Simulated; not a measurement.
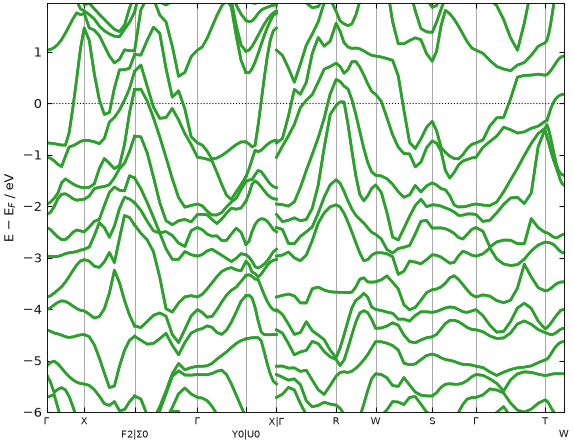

Band structure of MoPt2, space group Immm, 3 atoms in the cell, MoPt2 type. Computed with an electronic-structure code: DFT PBE, spin-orbit coupling, plane waves, PAW, 12×12×12 k mesh, 420 eV cutoff. Energies are counted from the Fermi level.

A metal: bands cross the Fermi level along this path. Bands cross the Fermi level on Γ–X, X–F2, Σ0–Γ, U0–X, Γ–R, R–W, W–S, Γ–T and T–W, and not on Γ–Y0 and S–Γ. At Γ the nearest levels lie 0.77 eV below and 1.03 eV above the Fermi level.

The cell is at 12 GPa in this functional.

Cost: a run of the PBE single point with spin-orbit coupling behind this took 2.4 min (wall time) on 4 threads of Intel Xeon Platinum 8259CL (Skylake/Cascade Lake). Shared host; development build.
